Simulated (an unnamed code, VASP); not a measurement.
## BeSe in two plane-wave programs

Aim: how closely do two programs agree when they are given the same cell, functional and k mesh?

Program: the unnamed code. Level of theory: plane waves, with VASP 6.6.1 beside it; band structure at PBE0. Results are calculated unless marked as measured.

The database entry behind the starting cell differs from later determinations by our own check (about 1.3 % short), so it need not match the best structure at ambient conditions.

**1. Starting point**

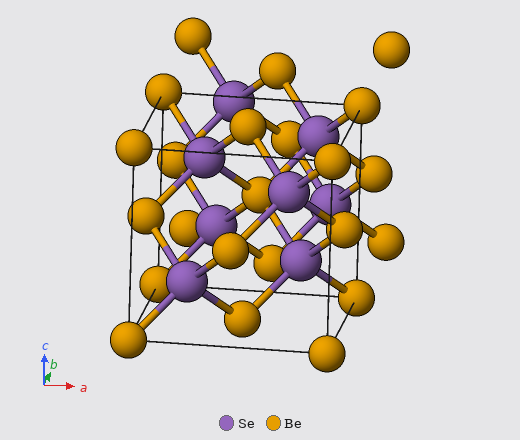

The starting structure, seen slightly off an axis (selenium purple, beryllium orange). 1×2×1 cells are drawn. This picture shows the conventional cell, with its axes. Bonds to atoms that aren't drawn are left out. Some periodic images of atoms are drawn too.

**2. The unnamed code: band structure, PBE0**

The unnamed code runs on its default PAW (the set named soft_2) files.

The same path points are solved in both programs, so levels can be compared one by one.

Contents of input.yaml:

```yaml
crystal:
  lattice:
    - [0.0, 2.535, 2.535]
    - [2.535, 0.0, 2.535]
    - [2.535, 2.535, 0.0]
  atoms:
    - { symbol: Se, position: [0.75, 0.75, 0.75] }
    - { symbol: Be, position: [0.0, 0.0, 0.0] }
hamiltonian:
  xc: pbe0
  pseudopotentials: { kind: paw }
kpoints:
  mp_grid: { grid: [5, 5, 5] }
  band_path:
    path:
      - [0.0, 0.0, 0.0]
      - [0.5, 0.0, 0.5]
      - [0.5, 0.22222, 0.72222]
      - [0.40278, 0.34722, 0.75]
      - [0.125, 0.125, 0.25]
      - [0.27778, 0.27778, 0.27778]
      - [0.55556, 0.38889, 0.55556]
      - [0.58333, 0.25, 0.66667]
      - [0.5, 0.30556, 0.69444]
      - [0.48611, 0.48611, 0.52778]
      - [0.625, 0.25, 0.625]
      - [0.5, 0.0, 0.5]
    npoints: 1
scf:
  occupations: { method: gaussian, width: 0.03 }
  n_extra_bands: 7
output:
  forces: true
  stress: true
  eigenvalues: true
  write_density: true
  write_potential: true
  elf: true
  volumetric_format: npy
```

Run with:

```
dft run input.yaml --threads 4 --pin off --max-ram 9216MiB --backend cpu --events-out ev --progress --plain --runs-dir out
```

Numbers of over 12 decimals in the logs are rounded to 6 here.

Output:

```text
Warning: output.stress: scf.convergence.dr2_threshold = 1e-7 eV (the SCF's general default) is looser than the 2e-10 eV advised for a printed stress (1e-10 eV for each atom of the cell: 2). What an SCF threshold leaves in a stress goes as its square root, and in the free energy as the threshold itself, and one threshold admits the most on a small cell: [figures from the program's tests cut] Set scf.convergence.dr2_threshold to 2e-10 eV or tighter. The threshold is an SCF's pass mark: one that does not reach it within its budget of iterations ends unconverged, or closes short of it on a stop that the run arms, and scf.convergence.dr2_threshold's page says what that costs each kind of run
Warning: output.stress: scf.exx.energy_threshold = 1e-6 eV is looser than the 2e-8 eV advised for a stress under a hybrid functional (1e-8 eV for each atom of the cell: 2). Every SCF of the exchange loop can meet its threshold on dr2 while the loop round them stops early: no threshold on dr2 bounds what that leaves in the stress. Set scf.exx.energy_threshold to 2e-8 eV or tighter. The threshold is the loop's pass mark: a loop that does not reach it within its budget of cycles ends unconverged, and scf.exx.energy_threshold's page has the law
scf.n_extra_bands = 7 over 9 filled bands (N_el = 18.0): the run solves 16 bands
Engine: dft, aarch64-unknown-linux-gnu
Pseudopotentials: kind: paw
Pseudopotential: Se, paw, valence charge 16, recommended cutoff 420 eV (normal), Se.paw
Pseudopotential: Be, paw, valence charge 2, recommended cutoff 420 eV (normal), Be.paw
Functional definition: PBE0
  parameter a = 0.25
  parameter kappa = 0.804
  parameter beta = 0.066725
  exchange = (1 - a)*pbe_x(kappa = kappa, mu = beta*pi^2/3) + a*exact_x
  correlation = pbe_c(beta = beta)
Crystal: 2 atoms, lattice volume = 32.581 Å³
Basis set: ecut = 420 eV, 609 PW (Γ), exchange–correlation on 48×48×48 points (8 copies of the dense FFT grid, shifted against one another)
Bands: 16, of which v1, the nominal top of the filled ones, is band 9 counted from 1 (8 counted from 0)
Symmetry: 24 space group operations
Space group: F-43m (ITA 216), of the structure as read, at distance tolerance 3.2e-5 Å
k-points: 10 of 125 (time reversal used)
Non-local potential: Se, projectors of the file, l = 0: 2, l = 1: 2, l = 2: 3, l = 3: 1
Non-local potential: Be, projectors of the file, l = 0: 2, l = 1: 2, l = 2: 1
PAW form: soft (Blöchl's): semilocal exchange-correlation on the pseudo side does not see the compensation charge
PAW frozen core: Se, regenerated for the run's functional, and the local potential with it (the file was generated under x = pbe(κ = 0.804, μ = 0.219515), c = pbe(β = 0.066725))
PAW frozen core: Be, regenerated for the run's functional, and the local potential with it (the file was generated under x = pbe(κ = 0.804, μ = 0.219515), c = pbe(β = 0.066725))
PAW one-centre angular grid: Se, 590 points (default); XC on 64 Gauss nodes
PAW one-centre angular grid: Be, 110 points (default); XC on 64 Gauss nodes
Initial density: superposition of atomic densities (neutral atoms: chi_scale 0, normalization atom), corrected by the library's trained network
Initial wavefunctions: pseudopotential atomic-orbital guess
Functional: x = pbe(κ = 0.804, μ = 0.219515), c = pbe(β = 0.066725), warm-up for x = 0.75 pbe(κ = 0.804, μ = 0.219515) + 0.25 exact, c = pbe(β = 0.066725)
SCF iter   1: F=—  HF=-5563.384781 eV  |F-HF|=—  |Δ(HF+E_count)|=         —  Δρ=5.37e-4  dr2=4.74e-5  ethr=1.77e-3  ⟨swp⟩=2.0  Hψ=1060  notcnv=0
preconditioner: auto → none  [insulator: Δε(μ)=2.787 eV  Ē_g=15.196 eV  σ=0.030 eV  W_gap=1.00  n_scr=8 (ndim 8)  ℏωp=18.4 eV  f_vac=0.008  D(μ)=0.00/eV (n_scr^D=0)]
SCF iter   2: F=-5563.384782 eV  HF=-5563.384760 eV  |F-HF|=2.22e-5  |Δ(HF+E_count)|=   2.14e-5  Δρ=2.42e-4  dr2=9.94e-6  ethr=2.63e-7  ⟨swp⟩=3.6  Hψ=397  notcnv=0  defer=1
SCF 1 stopped early in 2 iterations: F = -5563.384782 eV  dr2 = 9.94e-6
  greatest PAW one-centre occupation: 1.000 electrons in one spin orbital (limit 2), on the Se atom at site 0 (counted from 0), in its partial waves of l = 2
Initial density: handed on by an earlier stage of this run
Initial wavefunctions: those handed on with the density
Functional: x = 0.75 pbe(κ = 0.804, μ = 0.219515) + 0.25 exact, c = pbe(β = 0.066725)
Frozen-core exchange: fock
SCF iter   1: F=—  HF=-5565.179838 eV  |F-HF|=—  |Δ(HF+E_count)|=         —  Δρ=3.43e-3  dr2=3.65e-3  ethr=5.52e-7  ⟨swp⟩=6.2  Hψ=730  notcnv=0
preconditioner: auto → none  [insulator: Δε(μ)=4.323 eV  Ē_g=17.729 eV  σ=0.030 eV  W_gap=1.00  n_scr=8 (ndim 8)  ℏωp=18.4 eV  f_vac=0.008  D(μ)=0.00/eV (n_scr^D=0)]
SCF iter   2: F=—  HF=-5565.175100 eV  |F-HF|=—  |Δ(HF+E_count)|=   4.74e-3  Δρ=1.89e-3  dr2=7.95e-4  ethr=5.52e-7  ⟨swp⟩=4.0  Hψ=482  notcnv=0
SCF iter   3: F=—  HF=-5565.174961 eV  |F-HF|=—  |Δ(HF+E_count)|=   1.39e-4  Δρ=7.16e-4  dr2=3.41e-4  ethr=5.52e-7  ⟨swp⟩=3.0  Hψ=287  notcnv=0
SCF iter   4: F=—  HF=-5565.178407 eV  |F-HF|=—  |Δ(HF+E_count)|=   3.45e-3  Δρ=4.05e-4  dr2=3.37e-5  ethr=3.37e-7  ⟨swp⟩=4.0  Hψ=434  notcnv=0
iter 5 solved again at ethr=3.53e-9 eV; its pass at ethr=1.71e-7 eV (dr2=6.35e-7 eV) is discarded
SCF iter   5: F=—  HF=-5565.178390 eV  |F-HF|=—  |Δ(HF+E_count)|=   1.68e-5  Δρ=5.63e-5  dr2=5.19e-6  ethr=3.53e-9  ⟨swp⟩=2.8  Hψ=640  notcnv=0  defer=4
SCF iter   6: F=-5565.178430 eV  HF=-5565.178429 eV  |F-HF|=4.74e-7  |Δ(HF+E_count)|=   3.93e-5  Δρ=4.64e-5  dr2=6.56e-7  ethr=3.49e-9  ⟨swp⟩=4.0  Hψ=384  notcnv=0
SCF 2 stopped early in 6 iterations: F = -5565.178430 eV  dr2 = 6.56e-7
hybrid outer 1: dexx = +3.947e-3 eV, tail = 4.65e-5 eV
Frozen-core exchange: fock
SCF iter   1: F=—  HF=-5565.178585 eV  |F-HF|=—  |Δ(HF+E_count)|=         —  Δρ=4.15e-5  dr2=2.20e-7  ethr=1.29e-6  ⟨swp⟩=2.6  Hψ=327  notcnv=0
preconditioner: auto → none  [insulator: Δε(μ)=4.339 eV  Ē_g=17.719 eV  σ=0.030 eV  W_gap=1.00  n_scr=8 (ndim 8)  ℏωp=18.4 eV  f_vac=0.008  D(μ)=0.00/eV (n_scr^D=0)]
SCF iter   2: F=—  HF=-5565.178585 eV  |F-HF|=—  |Δ(HF+E_count)|=   1.84e-7  Δρ=1.46e-5  dr2=6.12e-8  ethr=1.06e-9  ⟨swp⟩=4.0  Hψ=427  notcnv=0
SCF iter   3: F=—  HF=-5565.178585 eV  |F-HF|=—  |Δ(HF+E_count)|=   3.56e-9  Δρ=5.35e-6  dr2=2.76e-8  ethr=1.70e-10  ⟨swp⟩=3.0  Hψ=309  notcnv=0
SCF iter   4: F=-5565.178585 eV  HF=-5565.178585 eV  |F-HF|=7.10e-9  |Δ(HF+E_count)|=   1.70e-7  Δρ=5.76e-6  dr2=1.07e-8  ethr=1.70e-11  ⟨swp⟩=4.0  Hψ=501  notcnv=0
SCF 3 converged in 4 iterations: F = -5565.178585 eV  dr2 = 1.07e-8
  Residual-converged pass: ⟨swp⟩=2.0  Hψ=190  notcnv=0  max |occ|·‖R‖ = 2.2e-6 eV (tolerance 2.4e-6 eV)  dr2=1.07e-8  dr2_onsite=3.63e-10  max |Δocc| = 0.0e0
hybrid outer 2: dexx = +2.426e-7 eV, tail = 3.58e-8 eV, Δε = 2.22e-3 eV (about 1.56e-4 eV left of the loop's levels)
NSCF: frozen V_eff on 12 k-points
hybrid SCF converged: 2 outer / 10 inner (+2 warm-up), last move |dexx| = 2.43e-7 eV, tail = 3.58e-8 eV
Stability not checked: this state was not tested for a lower state beside it, because the functional holds exact exchange (a hybrid, or Hartree-Fock), whose exchange loop this test does not read (fock_operator; see scf.lower_state_search)
Free energy (F): -5565.178585 eV
Frozen-core exchange: fock
Harris-Foulkes:  -5565.178585 eV  (|F-HF|=7.10e-9)
Internal energy: -5565.178585 eV  (E = F + TS)
E sigma→0 (E₀):  -5565.178585 eV
Fermi energy:    8.805061 eV
--- Per-component energies (eV) ---
  E_band       = -432.623820
  E_kinetic    = 140.000562
  E_local      = -2480.520266  (includes V_loc(G=0)·N_el)
  E_nonlocal   = -592.493085
  E_hartree    = 1229.638450
  E_xc         = -96.203830
  E_vxc        = -92.921536  (∫ρ·V_xc dr)
  E_exx        = -78.762097  (= α·E_x^exact, valence–valence)
  E_paw        = -1920.018843  (= ΣΔE_a)
  E_vpaw       = 291.555164  (= ΣTr[D̂ρ^β])
  E_aug_tail   = -0.000584  (compensation charges beyond the density's cutoff)
  E_ewald      = -1765.714693
  E_core_change = -1.104200  (= ΣΔE_core)
  E_smearing   = -0.000000  (= −TS)
  E_closure    = -0.000000  (closes the sum)
  Σ components = -5565.178585   (vs F -5565.178585, Δ=0.00e0)
--- Forces (eV/Å), atoms counted from 1 ---
  atom   1  Se    -0.00000000     0.00000000     0.00000000
  atom   2  Be    -0.00000000     0.00000000     0.00000000
  max |Σ_I F_I| component: 3.37e-16 eV/Å
--- Stress (GPa, compression-positive) ---
        4.132138       0.000000      -0.000000
       -0.000000       4.132138       0.000000
       -0.000000       0.000000       4.132138
  P = ⅓ Tr σ = 4.1321 GPa (41.321 kbar)
--- Band table (eV; the first three rows and the last of 10) ---
  k-point 0: bands = [... 5 lower, -8.8469, 6.6356, 6.6356, 6.6356, 13.1370, 13.4249, 13.4249, 13.4249, ... 3 higher]
  k-point 1: bands = [... 5 lower, -8.3934, 3.7015, 6.1098, 6.1098, 13.0597, 14.2288, 14.2288, 16.3693, ... 3 higher]
  k-point 2: bands = [... 5 lower, -7.4221, 0.4985, 5.4756, 5.4756, 12.8867, 14.4770, 14.4770, 18.6120, ... 3 higher]
  k-point 9: bands = [... 5 lower, -6.7814, 1.2713, 2.5164, 3.6191, 13.8917, 14.9528, 15.8819, 19.2355, ... 3 higher]
```

Wall time 29 s (4 threads of Arm Neoverse N1, shared host); peak memory 0.69 GiB; 1.7 min of CPU time.

The column dr2 measures how far the density is from self-consistency, as an energy; F and HF (Harris–Foulkes) agree once it is small.

**3. VASP: band structure, PBE0**

The same cell, functional, mesh and smearing now go to VASP, with its own data sets and cutoff.

Lines of VASP's logs that name or quote its potential files are left out.

Contents of INCAR:

```
SYSTEM = BeSe
PREC = Accurate
ENCUT = 350
EDIFF = 1E-06
NELM = 100
ISMEAR = 0
SIGMA = 0.03
LREAL = .FALSE.
ALGO = Normal
LHFCALC = .TRUE.
AEXX = 0.25
GGA = PE
LASPH = .TRUE.
NBANDS = 10
PRECFOCK = Fast
HFRCUT = -1
LORBIT = 11
LWAVE = .FALSE.
LCHARG = .FALSE.
KPAR = 4
```

Contents of POSCAR:

```
BeSe
1.0
    0.0000000000      2.5350000000      2.5350000000
    2.5350000000      0.0000000000      2.5350000000
    2.5350000000      2.5350000000      0.0000000000
Se Be
1 1
Direct
    0.7500000000      0.7500000000      0.7500000000
    0.0000000000      0.0000000000      0.0000000000
```

Contents of KPOINTS:

```
Automatic mesh
0
Gamma
5 5 5
0 0 0
```

Contents of KPOINTS_OPT:

```
Line mode
10
Line-mode
Reciprocal
  0.00000000   0.00000000   0.00000000 GAMMA
  0.50000000   0.00000000   0.50000000 X

  0.50000000   0.00000000   0.50000000 X
  0.50000000   0.25000000   0.75000000 W

  0.50000000   0.25000000   0.75000000 W
  0.37500000   0.37500000   0.75000000 K

  0.37500000   0.37500000   0.75000000 K
  0.00000000   0.00000000   0.00000000 GAMMA

  0.00000000   0.00000000   0.00000000 GAMMA
  0.50000000   0.50000000   0.50000000 L

  0.50000000   0.50000000   0.50000000 L
  0.62500000   0.25000000   0.62500000 U

  0.62500000   0.25000000   0.62500000 U
  0.50000000   0.25000000   0.75000000 W

  0.50000000   0.25000000   0.75000000 W
  0.50000000   0.50000000   0.50000000 L

  0.50000000   0.50000000   0.50000000 L
  0.37500000   0.37500000   0.75000000 K

  0.62500000   0.25000000   0.62500000 U
  0.50000000   0.00000000   0.50000000 X
```

The projector-augmented-wave data sets are Se and Be (PBE family, release 64).

Run with:

```
mpirun -np 4 vasp_std
```

Output:

```text
[banner, memory and clock lines left out]
running    4 mpi-ranks, on    1 nodes
 distrk:  each k-point on    1 cores,    4 groups
 distr:  one band on    1 cores,    1 groups

 POSCAR found type information on POSCAR SeBe
 POSCAR found :  2 types and       2 ions
 LDA part: xc-table for (Slater+PW92), standard interpolation
 found WAVECAR, reading the header
 POSCAR, INCAR and KPOINTS ok, starting setup
 FFT: planning ... GRIDC
 FFT: planning ... GRID_SOFT
 FFT: planning ... GRID
 HFRCUT set to (new)   9.906687
 reading WAVECAR
 the WAVECAR file was read successfully
 initial charge from wavefunction
 entering main loop
       N       E                     dE             d eps       ncg     rms          rms(c)
DAV:   1    -0.106686372974E+02   -0.10669E+02   -0.55700E-01   222   0.554E+00    0.202E+00
DAV:   2    -0.106734266429E+02   -0.47893E-02   -0.76550E-03   218   0.532E-01    0.137E+00
DAV:   3    -0.106727221758E+02    0.70447E-03   -0.43244E-04   224   0.146E-01    0.786E-01
DAV:   4    -0.106724454664E+02    0.27671E-03   -0.10882E-04   228   0.750E-02    0.440E-01
DAV:   5    -0.106723548458E+02    0.90621E-04   -0.38392E-05   272   0.462E-02    0.245E-01
DAV:   6    -0.106723263480E+02    0.28498E-04   -0.12275E-05   244   0.272E-02    0.135E-01
DAV:   7    -0.106723179454E+02    0.84027E-05   -0.41155E-06   276   0.162E-02    0.737E-02
DAV:   8    -0.106723158536E+02    0.20917E-05   -0.14898E-06   216   0.970E-03    0.399E-02
DAV:   9    -0.106723155823E+02    0.27139E-06   -0.55970E-07   138   0.601E-03
   1 F= -.10672316E+02 E0= -.10672316E+02  d E =-.606632E-21
 Start KPOINTS_OPT (optional k-point list driver)
k-point batch [1-10\100]
       N       E                     dE             ncg
DAV:   1     0.105558476623E+03   -0.13788E+04      200
DAV:   2    -0.176881391024E+03   -0.28244E+03      284
DAV:   3    -0.193767175059E+03   -0.16886E+02      276
DAV:   4    -0.193894346887E+03   -0.12717E+00      264
DAV:   5    -0.193894980188E+03   -0.63330E-03      272
DAV:   6    -0.193894981869E+03   -0.16808E-05      270
DAV:   7    -0.193894981878E+03   -0.92963E-08      276
[...]
k-point batch [91-100\100]
       N       E                     dE             ncg
DAV:   1    -0.422618531895E+02   -0.29972E+04      200
DAV:   2    -0.275299475118E+03   -0.23304E+03      266
DAV:   3    -0.286621299158E+03   -0.11322E+02      290
DAV:   4    -0.286721252227E+03   -0.99953E-01      304
DAV:   5    -0.286721579517E+03   -0.32729E-03      296
DAV:   6    -0.286721579949E+03   -0.43274E-06      266
```

Parts of OUTCAR (step 3):

```text
ion  position               nearest neighbor table
   1  0.750  0.750  0.750-   2 2.20   2 2.20   2 2.20   2 2.20
   2  0.000  0.000  0.000-   1 2.20   1 2.20   1 2.20   1 2.20

  LATTYP: Found a face centered cubic cell.
 ALAT       =     5.0700000000

 Subroutine GETGRP returns: Found 24 space group operations
 (whereof 24 operations were pure point group operations)

The static configuration has the point symmetry T_d .

 Found     10 irreducible k-points:

   k-points           NKPTS =     10   k-points in BZ     NKDIM =    125   number of bands    NBANDS=     10

   dimension x,y,z NGX =    24 NGY =   24 NGZ =   24
   dimension x,y,z NGXF=    48 NGYF=   48 NGZF=   48

   ENCUT  =  350.0 eV  25.72 Ry    5.07 a.u.   5.47  5.47  5.47*2*pi/ulx,y,z

   NELECT =       8.0000    total number of electrons

 k-points in reciprocal lattice and weights: Automatic mesh
   0.00000000  0.00000000  0.00000000       0.008
   0.20000000  0.00000000  0.00000000       0.064
   0.40000000  0.00000000  0.00000000       0.064
   0.20000000  0.20000000  0.00000000       0.048
   0.40000000  0.20000000  0.00000000       0.192
  -0.40000000  0.20000000  0.00000000       0.192
  -0.20000000  0.20000000  0.00000000       0.096
   0.40000000  0.40000000  0.00000000       0.048
  -0.40000000  0.40000000  0.00000000       0.096
  -0.40000000  0.40000000  0.20000000       0.192

  exchange ACFDT corr.  =         0.00000000  see jH, gK, PRB 81, 115126

 average (electrostatic) potential at core
       1 -49.6040       2 -33.1897

 E-fermi :   3.0189

 k-point     1 :       0.0000    0.0000    0.0000
  band No.  band energies     occupation
      1     -12.6458      2.00000
      2       2.8267      2.00000
      3       2.8267      2.00000
      4       2.8267      2.00000
      5       9.3351      0.00000
      6       9.6223      0.00000
      7       9.6223      0.00000
      8       9.6223      0.00000
      9      17.1292      0.00000
    ...

 k-point     2 :       0.2000    0.0000    0.0000
  band No.  band energies     occupation
      1     -12.2018      2.00000
      2      -0.0910      2.00000
      3       2.3067      2.00000
      4       2.3067      2.00000
      5       9.2625      0.00000
      6      10.4236      0.00000
      7      10.4236      0.00000
      8      12.5609      0.00000
      9      16.0621      0.00000
    ...

 k-point     3 :       0.4000    0.0000    0.0000
  band No.  band energies     occupation
      1     -11.2275      2.00000
      2      -3.2957      2.00000
      3       1.6709      2.00000
      4       1.6709      2.00000
      5       9.0881      0.00000
      6      10.6730      0.00000
      7      10.6730      0.00000
      8      14.8198      0.00000
      9      17.9324      0.00000
    ...

  energy-cutoff  :      350.00
  volume of cell :       32.58
      direct lattice vectors                 reciprocal lattice vectors
     0.000000000  2.535000000  2.535000000    -0.197238659  0.197238659  0.197238659
     2.535000000  0.000000000  2.535000000     0.197238659 -0.197238659  0.197238659
     2.535000000  2.535000000  0.000000000     0.197238659  0.197238659 -0.197238659

 POSITION                                       TOTAL-FORCE (eV/Angst)
 -----------------------------------------------------------------------------------
      3.80250      3.80250      3.80250         0.000000     -0.000000      0.000000
      0.00000      0.00000      0.00000        -0.000000      0.000000     -0.000000
 -----------------------------------------------------------------------------------
    total drift:                               -0.000000     -0.000000     -0.000000

  FREE ENERGIE OF THE ION-ELECTRON SYSTEM (eV)
  ---------------------------------------------------
  free  energy   TOTEN  =       -10.6723155823 eV

  energy  without entropy=      -10.6723155823  energy(sigma->0) =      -10.67231558

 total charge
# of ion       s       p       d       tot
------------------------------------------
    1        1.432   2.606   0.034   4.073
    2        0.385   0.643   0.000   1.028
--------------------------------------------------
tot          1.817   3.249   0.034   5.101

[... 3 further parts left out ...]
```

**4. Comparison**

Known differences besides the PAW data sets themselves: exact exchange at q = 0 is treated differently, which shows on coarse meshes; VASP keeps PBE cores, the unnamed code makes them for the functional; the data sets hold 18 valence electrons in the unnamed code (default PAW (the set named soft_2) files) and 8 in VASP; the cutoff is 420 eV in the unnamed code and 350 eV in VASP; VASP takes a coarser grid for exact exchange (PRECFOCK = Fast). Total energies have different zeros and are not compared.

Compared:

```csv
quantity,unnamed code,VASP,difference
gap over the path points (eV),4.059,4.076,-0.017
```

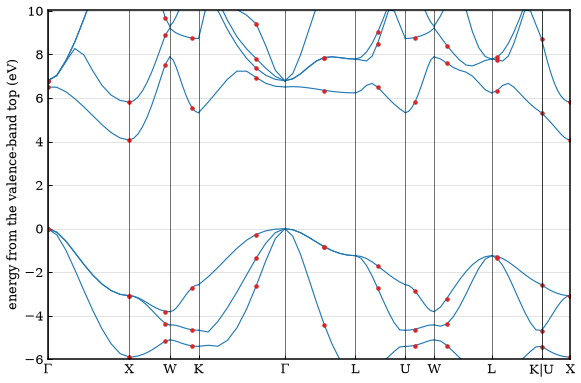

Bands from VASP (lines) and levels from the unnamed code (dots). Dots without a line are higher empty bands that the VASP plot leaves out.

Levels at points of the path, from each program's valence-band top (eV; 3 filled, then empty):

```csv
k (reciprocal lattice),unnamed code,VASP
0.000 0.000 0.000,0.00 0.00 0.00 6.50 6.79 6.79,0.00 0.00 0.00 6.51 6.79 6.79
0.500 0.000 0.500,-5.91 -3.09 -3.09 4.06 5.80 14.45,-5.89 -3.08 -3.08 4.08 5.81 14.43
0.500 0.222 0.722,-5.18 -4.36 -3.81 7.54 8.88 9.68,-5.17 -4.35 -3.79 7.54 8.88 9.68
0.403 0.347 0.750,-5.40 -4.66 -2.72 5.53 8.75 11.62,-5.38 -4.64 -2.71 5.55 8.76 11.62
0.125 0.125 0.250,-2.65 -1.37 -0.27 6.94 7.37 7.81,-2.63 -1.35 -0.26 6.95 7.37 7.81
0.278 0.278 0.278,-4.40 -0.83 -0.83 6.34 7.85 7.85,-4.39 -0.82 -0.82 6.36 7.86 7.86
0.556 0.389 0.556,-6.30 -2.74 -1.72 6.49 8.50 9.02,-6.29 -2.72 -1.71 6.50 8.51 9.02
0.583 0.250 0.667,-5.37 -4.63 -2.87 5.80 8.78 11.24,-5.36 -4.62 -2.86 5.81 8.78 11.24
0.500 0.306 0.694,-5.37 -4.39 -3.21 7.59 8.41 10.36,-5.36 -4.38 -3.20 7.60 8.42 10.36
0.486 0.486 0.528,-6.63 -1.37 -1.28 6.33 7.74 7.87,-6.61 -1.36 -1.27 6.34 7.75 7.87
```

Among the levels compared (up to four filled and three empty ones at each point), filled levels agree within 18 meV and empty ones within 18 meV.

**5. What came out**

| Property | Result |
| --- | --- |
| difference in gap over the path points (band structure, PBE0) | -0.017 eV |

In words: The difference in gap over the path points is -0.017 eV (band structure, PBE0), within the 0.08 eV picked in this series as the mark of a large difference. Differences of this kind measure data sets and numerical settings, not the functional's error against experiment.

[Lines on the potential files, build, host, timing and source positions are cut from VASP's logs without a mark.]

[Logs are printed without paths, hosts, clocks, repeated set-up lines and the standing remarks that a program may print on its own settings, such as how far it seeks lower states.]

[Hosts, paths, dates, database ids (printed as entryN), source tags and the programs' standing remarks are cut or masked in the printed files.]
